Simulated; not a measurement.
**Field-gradient calculation of Al23CrN24 (part 1 of 3)**

Al23CrN24 (defect cell, 48 atoms in the cell), computed with DFT, PBE, plane waves, PAW, spin-polarised.

Some settings of this run were made unusual or wrong on purpose.

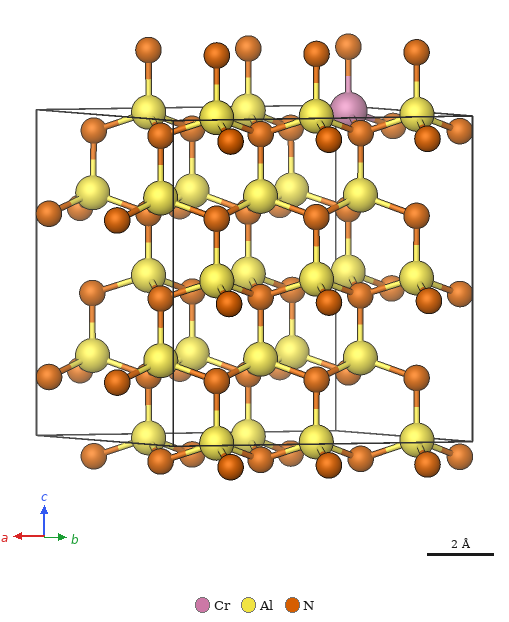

The structure as given in the input (ball-and-stick view of the cell of the calculation, seen at an oblique angle; bonded neighbours outside the cell are drawn too).

Input
```yaml
crystal:
  lattice:
    - [9.339, 0.0, 0.0]
    - [-3.113, 5.391874164, 0.0]
    - [0.0, 0.0, 9.962]
  atoms:
    - { symbol: Cr, position: [0.1110342046, 0.3361893428, -0.0048226352], spin: 3.0 }
    - { symbol: Al, position: [0.1113074233, 0.3342542899, 0.5005325277] }
    - { symbol: Al, position: [0.1102180701, 0.8349363607, 0.0011738642] }
    - { symbol: Al, position: [0.1110983614, 0.8335391794, 0.4989693842] }
    - { symbol: Al, position: [0.4447212717, 0.3333592952, 0.0002048627] }
    - { symbol: Al, position: [0.4448940443, 0.3337766112, 0.4995122284] }
    - { symbol: Al, position: [0.4477707561, 0.8373927592, 0.000451732] }
    - { symbol: Al, position: [0.4451845193, 0.8339331498, 0.4995760937] }
    - { symbol: Al, position: [0.777519943, 0.3330393536, 0.0003541916] }
    - { symbol: Al, position: [0.7779528093, 0.3333034108, 0.4995663858] }
    - { symbol: Al, position: [0.7763145261, 0.828458528, 0.000464153] }
    - { symbol: Al, position: [0.7778799905, 0.8326331963, 0.4993868625] }
    - { symbol: Al, position: [0.2224647989, 0.1676576414, 0.2495780427] }
    - { symbol: Al, position: [0.2229486244, 0.1656482643, 0.7483317422] }
    - { symbol: Al, position: [0.2236108137, 0.6693806046, 0.2495061804] }
    - { symbol: Al, position: [0.224058794, 0.6708414238, 0.7493521926] }
    - { symbol: Al, position: [0.556107461, 0.1676012014, 0.2500345992] }
    - { symbol: Al, position: [0.5561116491, 0.1671549043, 0.750146706] }
    - { symbol: Al, position: [0.5554173079, 0.6664767127, 0.2499888675] }
    - { symbol: Al, position: [0.5557556541, 0.6662409052, 0.7500088431] }
    - { symbol: Al, position: [0.8882359304, 0.165364383, 0.2494240618] }
    - { symbol: Al, position: [0.8869242172, 0.1638249158, 0.748973948] }
    - { symbol: Al, position: [0.889157069, 0.6665010033, 0.2501463665] }
    - { symbol: Al, position: [0.8891834974, 0.6659266104, 0.7495760187] }
    - { symbol: "N", position: [0.1111829198, 0.335397393, 0.1920359952] }
    - { symbol: "N", position: [0.111249792, 0.3343817231, 0.6933068452] }
    - { symbol: "N", position: [0.1113352142, 0.8344792197, 0.191615367] }
    - { symbol: "N", position: [0.1108293713, 0.8331841746, 0.6894459826] }
    - { symbol: "N", position: [0.4444511341, 0.3332766458, 0.1910848418] }
    - { symbol: "N", position: [0.4449014319, 0.3333041861, 0.6901476614] }
    - { symbol: "N", position: [0.4457261618, 0.8349565589, 0.1912737229] }
    - { symbol: "N", position: [0.4457127107, 0.834123908, 0.6902428123] }
    - { symbol: "N", position: [0.7781752364, 0.3334780028, 0.1911115319] }
    - { symbol: "N", position: [0.7779542118, 0.3330853734, 0.6902218763] }
    - { symbol: "N", position: [0.7774406589, 0.8318604047, 0.1912569338] }
    - { symbol: "N", position: [0.777709311, 0.8314718183, 0.689966323] }
    - { symbol: "N", position: [0.2222294661, 0.1677288341, 0.4410071172] }
    - { symbol: "N", position: [0.2244848855, 0.1621032158, 0.9386559228] }
    - { symbol: "N", position: [0.2226728496, 0.6670972503, 0.4409098587] }
    - { symbol: "N", position: [0.2293672766, 0.6840394256, 0.9398750156] }
    - { symbol: "N", position: [0.5558724494, 0.1671071913, 0.4406583363] }
    - { symbol: "N", position: [0.5575157026, 0.169938434, 0.9408144517] }
    - { symbol: "N", position: [0.555770007, 0.6667943159, 0.4406206587] }
    - { symbol: "N", position: [0.5545250051, 0.6646406084, 0.9407894526] }
    - { symbol: "N", position: [0.8893760528, 0.1666416877, 0.4409681694] }
    - { symbol: "N", position: [0.8790477124, 0.1549206747, 0.9393171587] }
    - { symbol: "N", position: [0.8890313096, 0.6662962847, 0.4405825969] }
    - { symbol: "N", position: [0.8892690772, 0.6651079638, 0.9406087794] }
magnetization:
  spin_polarized: true
kpoints:
  mp_grid: { grid: [3, 4, 2] }
scf:
  occupations: { method: fermi_dirac, width: 0.01 }
  convergence: { dr2_threshold: 1.0e-14 }
  max_iter: 60
hamiltonian:
  xc: pbe
  pseudopotentials: { kind: paw }
output:
  forces: true
  stress: true
  populations: true
  efg:
    quadrupole_moments_barn: { Cr: -0.15, Al: 0.1466, "N": 0.02044 }
    contact_densities: true
```

Machine: 4 threads of Arm Neoverse V2, 24 GiB of memory available, shared host.

Launch command:
```bash
dft run input.yaml --threads 4 --pin off --max-ram 10240MiB --backend cpu --events-out ev --progress --plain --runs-dir out
```

Output
```
Engine: dft, aarch64-unknown-linux-gnu
Pseudopotentials: kind: paw
Pseudopotential: Cr, paw, valence charge 14, recommended cutoff 420 eV (normal), Cr.paw
Pseudopotential: Al, paw, valence charge 3, recommended cutoff 420 eV (normal), Al.paw
Pseudopotential: N, paw, valence charge 5, recommended cutoff 420 eV (normal), N.paw
Functional definition: PBE
  parameter kappa = 0.804
  parameter beta = 0.06672455060314922
  exchange = pbe_x(kappa = kappa, mu = beta*pi^2/3)
  correlation = pbe_c(beta = beta)
Crystal: 48 atoms, lattice volume = 501.634 Å³
Basis set: ecut = 420 eV, 9817 PW (Γ), exchange–correlation on 128×90×144 points (8 copies of the dense FFT grid, shifted against one another)
Bands: 151, of which v1, the nominal top of the filled ones, is band 102 counted from 1 (101 counted from 0)
Symmetry: 1 space group operations
Space group: P1 (ITA 1), of the structure as read, at distance tolerance 7.9e-5 Å
Magnetic group: BNS 1.1 (UNI 1), of the structure as read, at distance tolerance 7.9e-5 Å
k-points: 14 of 24 (time reversal used)
Non-local potential: Cr, projectors of the file, l = 0: 3, l = 1: 2, l = 2: 3, l = 3: 1
Non-local potential: Al, projectors of the file, l = 0: 2, l = 1: 2, l = 2: 1
Non-local potential: N, projectors of the file, l = 0: 2, l = 1: 2, l = 2: 1
PAW form: soft (Blöchl's): semilocal exchange-correlation on the pseudo side does not see the compensation charge
PAW one-centre angular grid: Cr, 590 points (default); XC on 64 Gauss nodes
PAW one-centre angular grid: Al, 110 points (default); XC on 64 Gauss nodes
PAW one-centre angular grid: N, 110 points (default); XC on 64 Gauss nodes
Initial density: superposition of atomic densities (chi_scale 0.1, normalization cell, long waves kept (reshape's long-wave potential 0.37 eV rms))
Starting moments: Σ|m| = 3 μB on 1 of 48 sites
Initial wavefunctions: pseudopotential atomic-orbital guess
Functional: x = pbe(κ = 0.804, μ = 0.2195149727645171), c = pbe(β = 0.06672455060314922)
SCF iter   1: F=—  HF=-25052.079345 eV  |F-HF|=—  |Δ(HF+E_count)|=         —  Δρ=6.89e-2 (↑6.89e-2 ↓6.79e-2)  dr2=1.14e2  dr2_m=3.23e-1  M=3.000 μB ∫|m|=3.186 μB  β_m=0.30  ethr=3.10e-3  ⟨swp⟩=6.2  Hψ=17317  notcnv=0  defer=496
Mixer restart at iter 1: flushing history
preconditioner: auto → Resta (q_TF=auto, 2.346 Å⁻¹)  ε∞=3.8  [insulator: Δε(μ)=0.041 eV  Ē_g=13.764 eV  σ=0.010 eV  W_gap=0.76  n_scr=102 (ndim 8)  ℏωp=23.2 eV  f_vac=0.000  D(μ)=3.26/eV (n_scr^D=10)  ε∞_Penn≈3.8]
spin=Collinear: Resta preconditioning applied to the charge; magnetization (m = ρ↑ − ρ↓) channel mixes plain (no charge-response kernel on spin).
SCF iter   2: F=—  HF=-25026.246651 eV  |F-HF|=—  |Δ(HF+E_count)|=    2.58e1  Δρ=3.38e-2 (↑3.38e-2 ↓3.29e-2)  dr2=2.79e1  dr2_m=1.31e-1  M=3.000 μB ∫|m|=3.201 μB  β_m=0.43  ethr=3.10e-3  ⟨swp⟩=2.4  Hψ=7817  notcnv=0  defer=1206
SCF iter   3: F=—  HF=-25018.868457 eV  |F-HF|=—  |Δ(HF+E_count)|=    7.38e0  Δρ=1.39e-2 (↑1.39e-2 ↓1.37e-2)  dr2=2.20e0  dr2_m=1.50e-2  M=3.000 μB ∫|m|=3.219 μB  β_m=0.70  ethr=3.10e-3  ⟨swp⟩=2.4  Hψ=7056  notcnv=0  defer=1206
SCF iter   4: F=—  HF=-25018.662209 eV  |F-HF|=—  |Δ(HF+E_count)|=   2.06e-1  Δρ=2.02e-3 (↑2.02e-3 ↓1.80e-3)  dr2=5.75e-2  dr2_m=1.29e-3  M=3.000 μB ∫|m|=3.239 μB  β_m=0.68  ethr=1.09e-3  ⟨swp⟩=2.1  Hψ=5098  notcnv=0  defer=1208
SCF iter   5: F=—  HF=-25018.671551 eV  |F-HF|=—  |Δ(HF+E_count)|=   9.34e-3  Δρ=8.15e-4 (↑8.15e-4 ↓6.50e-4)  dr2=9.64e-3  dr2_m=1.94e-4  M=3.000 μB ∫|m|=3.237 μB  β_m=0.77  ethr=2.83e-5  ⟨swp⟩=2.6  Hψ=7270  notcnv=0  defer=1208
SCF iter   6: F=—  HF=-25018.679031 eV  |F-HF|=—  |Δ(HF+E_count)|=   7.48e-3  Δρ=3.06e-4 (↑3.06e-4 ↓2.49e-4)  dr2=1.33e-3  dr2_m=5.69e-5  M=3.000 μB ∫|m|=3.237 μB  β_m=0.88  ethr=4.75e-6  ⟨swp⟩=2.5  Hψ=7398  notcnv=0  defer=1208
SCF iter   7: F=—  HF=-25018.680003 eV  |F-HF|=—  |Δ(HF+E_count)|=   9.71e-4  Δρ=1.70e-4 (↑1.70e-4 ↓1.18e-4)  dr2=3.08e-4  dr2_m=1.74e-5  M=3.000 μB ∫|m|=3.237 μB  β_m=0.83  ethr=6.54e-7  ⟨swp⟩=2.0  Hψ=7455  notcnv=0  defer=1208
SCF iter   8: F=—  HF=-25018.679946 eV  |F-HF|=—  |Δ(HF+E_count)|=   5.66e-5  Δρ=6.33e-5 (↑6.33e-5 ↓5.10e-5)  dr2=6.71e-5  dr2_m=1.22e-6  M=3.000 μB ∫|m|=3.236 μB  β_m=0.77  ethr=1.52e-7  ⟨swp⟩=2.0  Hψ=7169  notcnv=0  defer=1208
SCF iter   9: F=—  HF=-25018.676592 eV  |F-HF|=—  |Δ(HF+E_count)|=   3.35e-3  Δρ=2.20e-5 (↑2.20e-5 ↓1.64e-5)  dr2=5.98e-6  dr2_m=2.36e-7  M=3.000 μB ∫|m|=3.236 μB  β_m=0.83  ethr=3.31e-8  ⟨swp⟩=2.1  Hψ=6679  notcnv=0  defer=1208
SCF iter  10: F=—  HF=-25018.676591 eV  |F-HF|=—  |Δ(HF+E_count)|=   4.90e-7  Δρ=8.10e-6 (↑8.10e-6 ↓7.23e-6)  dr2=1.14e-6  dr2_m=2.68e-8  M=3.000 μB ∫|m|=3.236 μB  β_m=0.83  ethr=2.95e-9  ⟨swp⟩=2.2  Hψ=6727  notcnv=0  defer=1208
SCF iter  11: F=—  HF=-25018.676592 eV  |F-HF|=—  |Δ(HF+E_count)|=   3.23e-7  Δρ=2.68e-6 (↑2.68e-6 ↓2.13e-6)  dr2=1.11e-7  dr2_m=7.49e-9  M=3.000 μB ∫|m|=3.236 μB  β_m=0.87  ethr=5.61e-10  ⟨swp⟩=2.0  Hψ=7064  notcnv=0  defer=1208
SCF iter  12: F=—  HF=-25018.676592 eV  |F-HF|=—  |Δ(HF+E_count)|=   2.44e-8  Δρ=1.12e-6 (↑1.12e-6 ↓8.91e-7)  dr2=1.52e-8  dr2_m=1.29e-9  M=3.000 μB ∫|m|=3.236 μB  β_m=0.87  ethr=5.49e-11  ⟨swp⟩=2.1  Hψ=6165  notcnv=0  defer=1208
SCF iter  13: F=—  HF=-25018.676592 eV  |F-HF|=—  |Δ(HF+E_count)|=   1.32e-9  Δρ=5.76e-7 (↑5.76e-7 ↓5.10e-7)  dr2=5.54e-9  dr2_m=6.51e-11  M=3.000 μB ∫|m|=3.236 μB  β_m=0.75  ethr=7.50e-12  ⟨swp⟩=2.0  Hψ=7072  notcnv=0  defer=1208
SCF iter  14: F=—  HF=-25018.676592 eV  |F-HF|=—  |Δ(HF+E_count)|=  8.08e-10  Δρ=2.09e-7 (↑2.09e-7 ↓1.24e-7)  dr2=3.56e-10  dr2_m=3.44e-11  M=3.000 μB ∫|m|=3.236 μB  β_m=0.75  ethr=2.73e-12  ⟨swp⟩=2.1  Hψ=6280  notcnv=0  defer=1208
SCF iter  15: F=—  HF=-25018.676592 eV  |F-HF|=—  |Δ(HF+E_count)|=  3.64e-12  Δρ=9.77e-8 (↑9.77e-8 ↓6.12e-8)  dr2=1.08e-10  dr2_m=6.15e-12  M=3.000 μB ∫|m|=3.236 μB  β_m=0.76  ethr=1.75e-13 (applied; sched 1.00e-12)  ⟨swp⟩=2.0  Hψ=7052  notcnv=0  defer=1208
SCF iter  16: F=—  HF=-25018.676592 eV  |F-HF|=—  |Δ(HF+E_count)|=  5.46e-11  Δρ=4.46e-8 (↑4.46e-8 ↓1.80e-8)  dr2=1.18e-11  dr2_m=1.95e-12  M=3.000 μB ∫|m|=3.236 μB  β_m=0.81  ethr=5.33e-14 (applied; sched 1.00e-12)  ⟨swp⟩=2.0  Hψ=7067  notcnv=0  defer=1208
SCF iter  17: F=—  HF=-25018.676592 eV  |F-HF|=—  |Δ(HF+E_count)|=  3.64e-12  Δρ=2.55e-8 (↑2.55e-8 ↓1.41e-8)  dr2=5.58e-12  dr2_m=4.21e-13  M=3.000 μB ∫|m|=3.236 μB  β_m=0.72  ethr=5.83e-15 (applied; sched 1.00e-12)  ⟨swp⟩=2.3  Hψ=7087  notcnv=0  defer=1208
SCF iter  18: F=—  HF=-25018.676592 eV  |F-HF|=—  |Δ(HF+E_count)|=  3.64e-12  Δρ=1.17e-8 (↑1.17e-8 ↓4.68e-9)  dr2=6.69e-13  dr2_m=1.40e-13  M=3.000 μB ∫|m|=3.236 μB  β_m=0.86  ethr=2.75e-15 (applied; sched 1.00e-12)  ⟨swp⟩=2.0  Hψ=7064  notcnv=0  defer=1208
SCF iter  19: F=—  HF=-25018.676592 eV  |F-HF|=—  |Δ(HF+E_count)|=   4.56e-9  Δρ=7.20e-9 (↑7.20e-9 ↓7.06e-9)  dr2=4.89e-13  dr2_m=1.83e-14  M=3.000 μB ∫|m|=3.236 μB  β_m=0.80  ethr=3.30e-16 (applied; sched 1.00e-12)  ⟨swp⟩=3.1  Hψ=9082  notcnv=0  defer=1208
SCF iter  20: F=—  HF=-25018.676592 eV  |F-HF|=—  |Δ(HF+E_count)|=  7.28e-12  Δρ=2.91e-9 (↑2.91e-9 ↓2.91e-9)  dr2=6.83e-14  dr2_m=3.28e-15  M=3.000 μB ∫|m|=3.236 μB  β_m=0.90  ethr=2.41e-16 (applied; sched 1.00e-12)  ⟨swp⟩=2.0  Hψ=7059  notcnv=0  defer=1208
SCF iter  21: F=—  HF=-25018.676592 eV  |F-HF|=—  |Δ(HF+E_count)|=    0.00e0  Δρ=1.50e-9 (↑1.50e-9 ↓1.35e-9)  dr2=4.14e-14  dr2_m=5.26e-16  M=3.000 μB ∫|m|=3.236 μB  β_m=0.79  ethr=3.36e-17 (applied; sched 1.00e-12)  ⟨swp⟩=2.0  Hψ=7070  notcnv=0  defer=1208
SCF iter  22: F=—  HF=-25018.676592 eV  |F-HF|=—  |Δ(HF+E_count)|=  7.28e-12  Δρ=5.16e-10 (↑5.16e-10 ↓2.86e-10)  dr2=2.11e-15  dr2_m=2.23e-16  M=3.000 μB ∫|m|=3.236 μB  β_m=0.76  ethr=2.04e-17 (applied; sched 1.00e-12)  ⟨swp⟩=2.0  Hψ=7036  notcnv=0  defer=1208
SCF iter  23: F=-25018.676592 eV  HF=-25018.676592 eV  |F-HF|=3.64e-12  |Δ(HF+E_count)|=  1.46e-11  Δρ=1.97e-10 (↑1.97e-10 ↓1.91e-10)  dr2=4.22e-16  dr2_m=1.09e-17  M=3.000 μB ∫|m|=3.236 μB  ethr=1.00e-12  ⟨swp⟩=13.3  Hψ=24706  notcnv=0
SCF 1 converged in 23 iterations: F = -25018.676592 eV  dr2 = 4.22e-16
  greatest PAW one-centre occupation: 1.000 electrons in one spin orbital (limit 2), on the Cr atom at site 0 (counted from 0), in its partial waves of l = 0
```

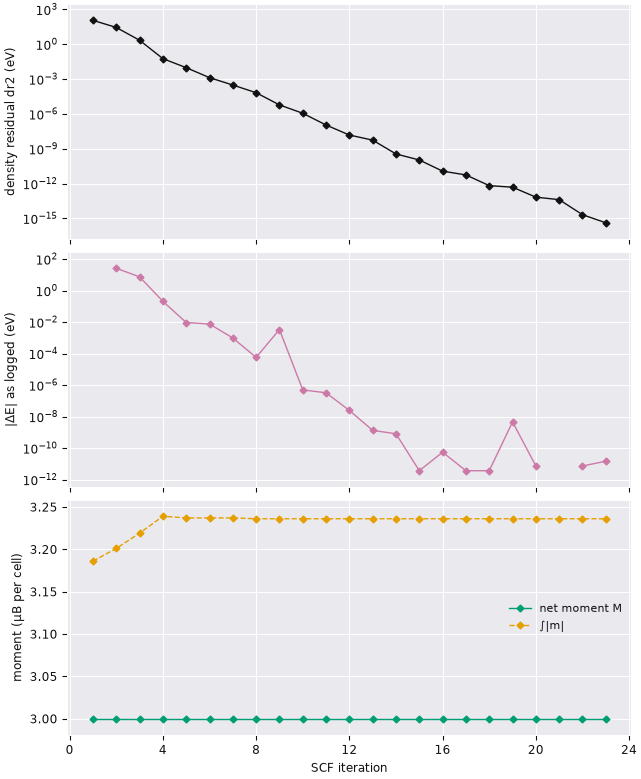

Convergence of the self-consistent field: density residual dr2, size of the energy change and magnetic moment against the SCF iteration. The residual falls at every step. The net moment stays at 3.0 μB per cell.

```
SCF converged after 23 iterations
Magnetization: 3.0000 μB (103.0000 up, 100.0000 down)
Absolute magnetization: 3.2407 μB (∫|ρ↑−ρ↓|, with the PAW one-centre terms)
Spin contamination: 0.0386 ħ² per cell (⟨S²⟩ above its minimum at these occupations)
```

Run time: the run behind this (48 atoms in its input) took 3.6 min (wall time) on 4 threads of Arm Neoverse V2. The machine was shared with other jobs. The program was a development build.
